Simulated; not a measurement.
# Single-point calculation, with input and output: MgF$_{2}$

The run: single-point calculation of MgF$_{2}$. Method and program: RKS PBE0-D4/def2-TZVPD.

The geometry comes from this level: PBE0-D4/def2-TZVP.

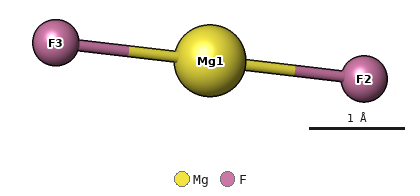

*The structure (ball-and-stick view, seen at a tilt; atoms are numbered from 1 in the order of the input). Sticks mark near contacts.*

Bond lengths as drawn: F–Mg 1.75 Å.

## Input
```yaml
crystal:
  periodic: [false, false, false]
  atoms:
    - {symbol: Mg, position_ang: [-0.000452, -0.000263, -0.000007]}
    - {symbol: F, position_ang: [-0.015816, -0.019773, 1.745785]}
    - {symbol: F, position_ang: [0.016268, 0.020026, -1.745777]}
basis:
  gaussian: {orbitals: def2-TZVPD, initial_orbitals: start.molden}
hamiltonian: {xc: pbe0, dispersion: d4}
scf: {omitted_lower_state_checks: [starts]}
output: {orbitals: {seedname: orbitals}}
```

Launched with:
```bash
dft run in.yaml --threads 4 --pin off --events-out ev --progress --plain --max-ram 3916MiB
```

## What the program printed
```
Functional definition: PBE0
  name "PBE0"
  cite "Adamo & Barone, J. Chem. Phys. 110, 6158 (1999) doi:10.1063/1.478522"
  cite "Perdew, Burke & Ernzerhof, Phys. Rev. Lett. 77, 3865 (1996) doi:10.1103/PhysRevLett.77.3865"
  parent pbe
  parameter a = 0.25
  parameter kappa = 0.804
  parameter beta = 0.06672455060314922
  exchange = (1 - a)*pbe_x(kappa = kappa, mu = beta*pi^2/3) + a*exact_x
  correlation = pbe_c(beta = beta)
these checks for a lower state are left out or cut short: starts
702 factors; their error is unknown
mean field evaluation 1: about -10876.0121 eV, gradient 6.8e0 eV
mean field evaluation 2: about -10876.1097 eV, gradient 1.6e-1 eV
mean field evaluation 4: about -10876.1620 eV, gradient 2.2e-4 eV
mean field evaluation 8: about -10876.1620 eV, gradient 1.8e-5 eV
mean field -10876.16199917 eV, -399.6915813420 hartree, gradient 1.8e-5 eV, S^2 0.000000; 0 other end points of the search recorded, 0 dependent functions left out
reference -10876.16203512 eV, -399.6915826633 hartree; 15, 15 occupied and 100, 100 virtual orbitals, 702 factors
Total energy: -10876.18337321 eV, -399.6923668236 hartree
Checks for a lower state left out: starts
```

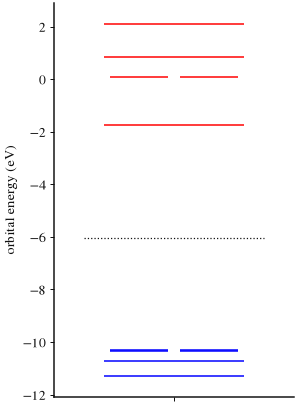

*Orbital energies near the frontier; the dotted line parts filled from empty levels, and levels within 0.02 eV of each other stand side by side.*

Highest filled −10.29 eV, lowest empty −1.75 eV, 8.54 eV apart.

## Results in brief

```json
{"quantity": "outcome", "value": "converged"}
{"quantity": "total energy", "value": "−10876.1834 eV"}
{"quantity": "mean-field energy", "value": "−10876.1620 eV"}
{"quantity": "dispersion energy", "value": "−0.0213 eV"}
{"quantity": "SCF solution under orbital rotations", "value": "stable"}
{"quantity": "HOMO", "value": "−10.29 eV"}
{"quantity": "LUMO", "value": "−1.75 eV"}
{"quantity": "hardware", "value": "4 threads of Arm Neoverse V1, 23 GiB of memory available, shared host"}
{"quantity": "wall time", "value": "0.55 s (CPU time 1.8 s)"}
{"quantity": "peak memory", "value": "0.21 GiB"}
```
